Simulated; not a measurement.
# Be: crystal structure

Be in the cubic space group Im3̄m, a = 2.492 Å. Cell and atoms were relaxed with PBEsol.

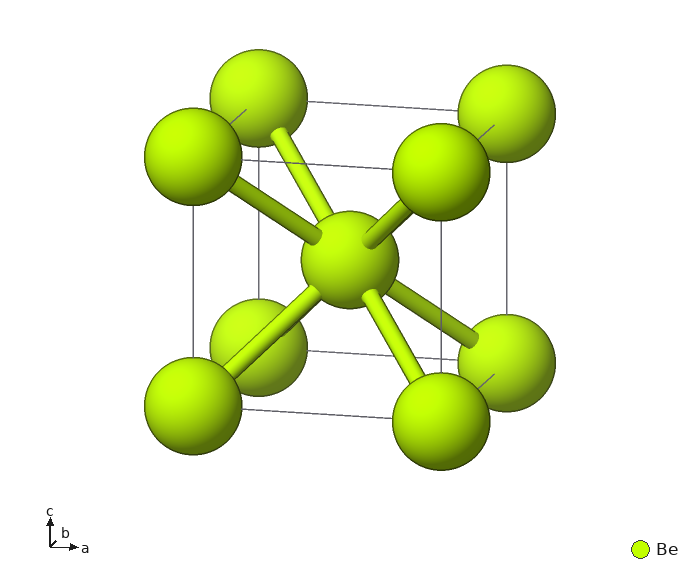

The frame is the conventional cell.

Each Be has eight Be neighbours, 2.16 Å away, at the corners of a regular cube. Six more follow at 2.49 Å.

With 2 formula units in a cell of 15.5 Å³ the density is 1.93 g/cm³. Be normally takes another structure (P6₃/mmc).

Measured cost: 2.2 s on 4 threads of Arm Neoverse V1, shared host (cell relaxation, PBEsol, Be, 1 atom, k-mesh 24×24×24, cutoff 420 eV).
